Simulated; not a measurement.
# Relaxation around an O interstitial in Na₂WO₄

An O interstitial in Na₂WO₄, a crystal with space group Fd3̄m: neutral, in a supercell of 57 atoms whose total spin moment was set to 2 μB. The atoms were relaxed with PBEsol.

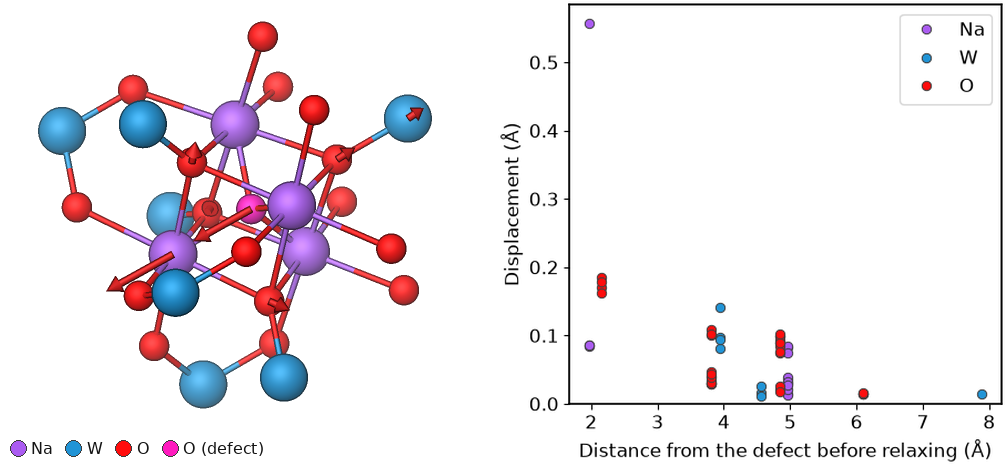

Left: the surroundings of the defect before relaxing, with arrows 3 times as long as the displacements. Right: how far each other atom moves.

The nearest neighbours of the O atom are four Na and four O. Their distance from it grows from 2.06 to 2.26 Å on average. O itself leaves the site's centre by 0.49 Å. The largest displacement of another atom is 0.56 Å; beyond 4.6 Å, half the shortest distance between a defect and its periodic image, no atom moves by more than 0.11 Å.

The run (relaxation of atoms, PBEsol, spin-polarised, Na16W8O33, 57 atoms, k-mesh 1×1×1, cutoff 420 eV) took 70 s on 4 threads of Arm Neoverse V2, shared host.
